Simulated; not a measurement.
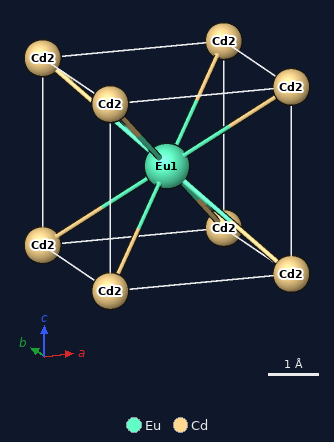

Fig. 1: The structure as given in the input (ball-and-stick view of the cell of the calculation, seen slightly off an axis; atoms are numbered from 1 in the order of the input). An atom can appear more than once, as a periodic image. Near neighbours in the periodic cell (some may lie outside the picture): Eu has 8 Cd at 3.39 Å; Cd has 8 Eu at 3.39 Å.

# Run report: EuCd, single-point calculation

The run: single-point calculation of EuCd (2 atoms in the cell). Method and program: DFT, LDA, PAW with the program's default frozen-core files, scalar-relativistic, spin-polarised.

The structure derives from a Materials Project entry. It belongs to a series of runs on one base structure; here: free moments from the typed start, PAW files. Figures and captions count atoms from 1; the log counts them from 0 in places.

Input file:
```yaml
crystal:
  lattice:
    - [3.91685441, 0.0, 0.0]
    - [0.0, 3.91685441, 0.0]
    - [0.0, 0.0, 3.91685441]
  atoms:
    - { symbol: Eu, position: [0.5, 0.5, 0.5], spin: 7.0 }
    - { symbol: Cd, position: [0.0, 0.0, 0.0] }
magnetization:
  spin_polarized: true
kpoints:
  mp_grid: { grid: [8, 8, 8] }
scf:
  occupations: { method: fermi_dirac, width: 0.03 }
hamiltonian:
  xc: lda
  pseudopotentials: { kind: paw }
output:
  forces: true
  stress: true
  eigenvalues: true
```

Hardware: 2 threads of Arm Neoverse N1, 24 GiB of memory available, shared host.

Launch command:
```bash
dft run input.yaml --threads 2 --pin off --max-ram 5120MiB --backend cpu --events-out ev --progress --plain --runs-dir out
```

The program's output:
```
Engine: dft, aarch64-unknown-linux-gnu
Pseudopotentials: kind: paw
Pseudopotential: Eu, paw, valence charge 17, recommended cutoff 420 eV (normal), Eu.paw
Pseudopotential: Cd, paw, valence charge 20, recommended cutoff 420 eV (normal), Cd.paw
Functional definition: SPW92
  exchange = slater_x
  correlation = pw_c
Crystal: 2 atoms, lattice volume = 60.091 Å³
Basis set: ecut = 420 eV, 1189 PW (Γ)
Bands: 27, of which v1, the nominal top of the filled ones, is band 19 counted from 1 (18 counted from 0)
Symmetry: 48 space group operations
Space group: Pm-3m (ITA 221), of the structure as read, at distance tolerance 3.9e-5 Å
Magnetic group: BNS 221.92 (UNI 1594), of the structure as read, at distance tolerance 3.9e-5 Å
k-points: 35 of 512
Non-local potential: Eu, projectors of the file, l = 0: 3, l = 1: 2, l = 2: 2, l = 3: 3
Non-local potential: Cd, projectors of the file, l = 0: 3, l = 1: 2, l = 2: 2, l = 3: 1
PAW form: soft (Blöchl's): semilocal exchange-correlation on the pseudo side does not see the compensation charge
PAW frozen core: Eu, regenerated for the run's functional, and the local potential with it (the file was generated under x = pbe(κ = 0.804, μ = 0.2195149727645171), c = pbe(β = 0.06672455060314922))
PAW frozen core: Cd, regenerated for the run's functional, and the local potential with it (the file was generated under x = pbe(κ = 0.804, μ = 0.2195149727645171), c = pbe(β = 0.06672455060314922))
PAW one-centre angular grid: Eu, 590 points (default); XC on 64 Gauss nodes
PAW one-centre angular grid: Cd, 590 points (default); XC on 64 Gauss nodes
Initial density: superposition of atomic densities (chi_scale 0.1, normalization cell)
Starting moments: Σ|m| = 7 μB on 1 of 2 sites
Initial wavefunctions: pseudopotential atomic-orbital guess
Functional: x = slater, c = lda
SCF iter   1: F=—  HF=-16683.635589 eV  |F-HF|=—  |Δ(HF+E_count)|=         —  Δρ=4.35e-2 (↑4.35e-2 ↓2.20e-2)  dr2=1.32e0  dr2_m=4.01e-1  M=7.077 μB ∫|m|=7.078 μB  β_m=0.30  ethr=3.10e-3  ⟨swp⟩=5.0  Hψ=6950  notcnv=0
Mixer restart at iter 1: flushing history
preconditioner: auto → Kerker (q_TF=auto, 2.516 Å⁻¹)  [metal: Δε(μ)=0.025 eV  Ē_g=10.829 eV  σ=0.030 eV  W_gap=0.20  n_scr=18 (ndim 8)  ℏωp=24.9 eV  f_vac=0.000  D(μ)=5.98/eV (n_scr^D=80)]
spin=Collinear: Kerker preconditioning applied to the charge; magnetization (m = ρ↑ − ρ↓) channel mixes plain (no charge-response kernel on spin).
SCF iter   2: F=—  HF=-16683.725517 eV  |F-HF|=—  |Δ(HF+E_count)|=   8.99e-2  Δρ=2.63e-2 (↑2.63e-2 ↓1.39e-2)  dr2=4.87e-1  dr2_m=1.61e-1  M=7.035 μB ∫|m|=7.036 μB  β_m=0.46  ethr=3.10e-3  ⟨swp⟩=2.4  Hψ=3375  notcnv=0  defer=62
SCF iter   3: F=—  HF=-16683.969835 eV  |F-HF|=—  |Δ(HF+E_count)|=   2.44e-1  Δρ=1.40e-2 (↑1.40e-2 ↓4.50e-3)  dr2=1.29e-1  dr2_m=3.39e-2  M=7.032 μB ∫|m|=7.033 μB  β_m=0.64  ethr=1.32e-3  ⟨swp⟩=3.0  Hψ=3664  notcnv=0  defer=63
SCF iter   4: F=—  HF=-16684.167584 eV  |F-HF|=—  |Δ(HF+E_count)|=   1.98e-1  Δρ=5.42e-3 (↑5.42e-3 ↓2.04e-3)  dr2=4.37e-2  dr2_m=2.49e-3  M=7.079 μB ∫|m|=7.080 μB  β_m=0.82  ethr=3.48e-4  ⟨swp⟩=3.2  Hψ=4455  notcnv=0  defer=53
SCF iter   5: F=—  HF=-16684.204619 eV  |F-HF|=—  |Δ(HF+E_count)|=   3.70e-2  Δρ=2.11e-3 (↑2.11e-3 ↓1.42e-3)  dr2=1.24e-2  dr2_m=1.66e-4  M=7.115 μB ∫|m|=7.115 μB  β_m=0.90  ethr=1.18e-4  ⟨swp⟩=3.2  Hψ=4226  notcnv=0  defer=54
SCF iter   6: F=—  HF=-16684.201991 eV  |F-HF|=—  |Δ(HF+E_count)|=   2.63e-3  Δρ=7.14e-4 (↑7.14e-4 ↓5.69e-4)  dr2=8.30e-4  dr2_m=3.92e-5  M=7.120 μB ∫|m|=7.121 μB  β_m=0.95  ethr=3.34e-5  ⟨swp⟩=2.9  Hψ=3811  notcnv=0  defer=54
SCF iter   7: F=—  HF=-16684.202498 eV  |F-HF|=—  |Δ(HF+E_count)|=   5.07e-4  Δρ=1.72e-4 (↑1.72e-4 ↓1.10e-4)  dr2=5.15e-5  dr2_m=4.14e-6  M=7.113 μB ∫|m|=7.114 μB  β_m=0.97  ethr=2.24e-6  ⟨swp⟩=2.0  Hψ=3655  notcnv=0  defer=54
SCF iter   8: F=—  HF=-16684.202476 eV  |F-HF|=—  |Δ(HF+E_count)|=   2.16e-5  Δρ=9.08e-5 (↑9.08e-5 ↓1.85e-5)  dr2=4.86e-6  dr2_m=1.15e-6  M=7.113 μB ∫|m|=7.113 μB  β_m=0.99  ethr=1.39e-7  ⟨swp⟩=2.0  Hψ=3237  notcnv=0  defer=54
SCF iter   9: F=—  HF=-16684.202481 eV  |F-HF|=—  |Δ(HF+E_count)|=   4.50e-6  Δρ=2.39e-5 (↑2.39e-5 ↓5.60e-6)  dr2=4.07e-7  dr2_m=7.38e-8  M=7.113 μB ∫|m|=7.113 μB  β_m=0.99  ethr=1.31e-8  ⟨swp⟩=2.0  Hψ=2902  notcnv=0  defer=54
SCF iter  10: F=—  HF=-16684.202481 eV  |F-HF|=—  |Δ(HF+E_count)|=   3.08e-7  Δρ=5.48e-6 (↑5.48e-6 ↓1.07e-6)  dr2=2.02e-8  dr2_m=3.82e-9  M=7.113 μB ∫|m|=7.113 μB  β_m=1.00  ethr=1.10e-9  ⟨swp⟩=2.0  Hψ=2935  notcnv=0  defer=54
SCF iter  11: F=-16684.202481 eV  HF=-16684.202481 eV  |F-HF|=7.59e-8  |Δ(HF+E_count)|=   2.61e-8  Δρ=1.14e-5 (↑1.14e-5 ↓6.33e-7)  dr2=7.37e-8  dr2_m=1.80e-8  M=7.113 μB ∫|m|=7.113 μB  ethr=5.45e-11  ⟨swp⟩=6.1  Hψ=7596  notcnv=0
SCF 1 converged in 11 iterations: F = -16684.202481 eV  dr2 = 7.37e-8
  greatest PAW one-centre occupation: 1.001 electrons in one spin orbital (limit 2), on the Eu atom at site 0 (counted from 0), in its partial waves of l = 0
```

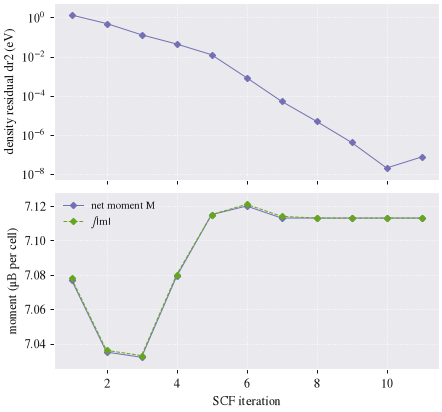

Fig. 2: Convergence of the self-consistent field: density residual dr2 and magnetic moment against the SCF iteration. The residual comes down, with one marked jump up, by a factor of about 4, at step 11. The net moment stays at 7.1 μB per cell.

```
SCF converged after 11 iterations
Magnetization: 7.1126 μB (22.0563 up, 14.9437 down)
Absolute magnetization: 7.1142 μB (∫|ρ↑−ρ↓|, with the PAW one-centre terms)
Spin contamination: 0.0085 ħ² per cell (⟨S²⟩ above its minimum at these occupations)
Per-site moments (μB) at R_I (Å): [(6.842613753878286, 1.3992393615688576), (0.048145982294943136, 1.3992393615688576)]
Free energy (F): -16684.202481 eV
Harris-Foulkes:  -16684.202481 eV  (|F-HF|=7.59e-8)
Internal energy: -16684.197848 eV  (E = F + TS)
E sigma→0 (E₀):  -16684.200164 eV
Entropy (-TS):   -0.004633 eV (-2.317 meV/atom)
Fermi energy:    11.246721 eV
--- Per-component energies (eV) ---
  E_band       = -461.654625
  E_kinetic    = 856.949263
  E_local      = -5311.717545  (includes V_loc(G=0)·N_el)
  E_nonlocal   = 516.948896
  E_hartree    = 2332.530657
  E_xc         = -351.388742
  E_vxc        = -424.083514  (∫ρ·V_xc dr)
  E_paw        = -10133.616443  (= ΣΔE_a)
  E_vpaw       = -764.801307  (= ΣTr[D̂ρ^β])
  E_aug_tail   = 0.000010  (compensation charges beyond the density's cutoff)
  E_ewald      = -4595.805402
  E_core_change = 1.901457  (= ΣΔE_core)
  E_smearing   = -0.004633  (= −TS)
  E_closure    = -0.000000  (closes the sum)
  Σ components = -16684.202481   (vs F -16684.202481, Δ=0.00e0)
--- Forces (eV/Å), atoms counted from 1 ---
  atom   1  Eu     0.00000000    -0.00000000    -0.00000000
  atom   2  Cd     0.00000000     0.00000000     0.00000000
  max |Σ_I F_I| component: 6.42e-29 eV/Å
--- Stress (GPa, compression-positive) ---
       -4.012689      -0.000000       0.000000
        0.000000      -4.012689       0.000000
        0.000000       0.000000      -4.012689
  P = ⅓ Tr σ = -4.0127 GPa (-40.127 kbar)
--- Band table (eV; the first three rows and the last of 70) ---
  k-point 0 ↑: bands = ["-91.1960", "-52.3156", "-52.3156", "-52.3156", "-30.1311", "-8.8049", "-8.8049", "-8.8049", "2.5797", "2.5797", "2.7673", "2.7673", "2.7673", "4.9395", "10.8677", "10.8677", "10.8677", "10.8837", "10.8837", "10.8837", "10.9310", "11.6667", "11.6667", "15.5217", "15.5217", "15.5217", "15.5439"]
  k-point 1 ↑: bands = ["-91.1960", "-52.3157", "-52.3156", "-52.3156", "-30.1295", "-8.8432", "-8.8020", "-8.8020", "2.5854", "2.6111", "2.7620", "2.7620", "2.7695", "5.1412", "10.8418", "10.8764", "10.8764", "10.8775", "10.8901", "10.8901", "10.9309", "11.5547", "11.7032", "14.4238", "14.4238", "14.9352", "15.5211"]
  k-point 2 ↑: bands = ["-91.1960", "-52.3159", "-52.3155", "-52.3155", "-30.1256", "-8.9343", "-8.7952", "-8.7952", "2.5992", "2.6863", "2.7493", "2.7493", "2.7748", "5.7235", "10.5919", "10.8641", "10.8928", "10.8928", "10.9152", "10.9152", "10.9307", "10.9873", "11.7938", "13.5308", "13.5308", "14.8363", "15.5198"]
  k-point 34 ↓: bands = ["-91.1921", "-52.3120", "-52.3120", "-52.3120", "-27.1749", "-6.8178", "-6.8178", "-6.8178", "2.7106", "2.7106", "2.7106", "2.9413", "2.9413", "10.2290", "10.2290", "10.2290", "10.4463", "15.1801", "15.1801", "15.1801", "15.4431", "15.4431", "15.4431", "15.7010", "16.9904", "16.9904", "16.9904"]
```

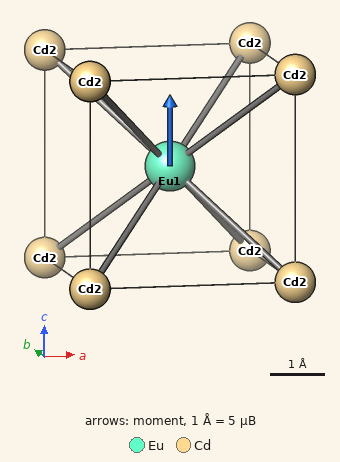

Fig. 3: Magnetic moments of the sites as blue arrows (ball-and-stick view of the cell of the calculation, seen slightly off an axis; atoms are numbered from 1 in the order of the input); small moments hardly show. The run is collinear, so the axis drawn is arbitrary. Site moments: Eu1 (6.84 μB). They are counted near the atoms and needn't add up to the moment of the cell.

Results in brief:

- outcome: converged
- space group (tolerance 0.01 Å): Pm-3m (221)
- electrons treated: 37
- free energy: −16684.2025 eV
- Fermi energy: 11.247 eV
- net moment of the cell: 7.11 μB
- integrated absolute moment: 7.11 μB
- pressure: −4.01 GPa
- largest force (length of the vector): under 0.001 eV/Å
- wall time: 8.6 s (CPU time 16 s)
- peak memory: 0.42 GiB
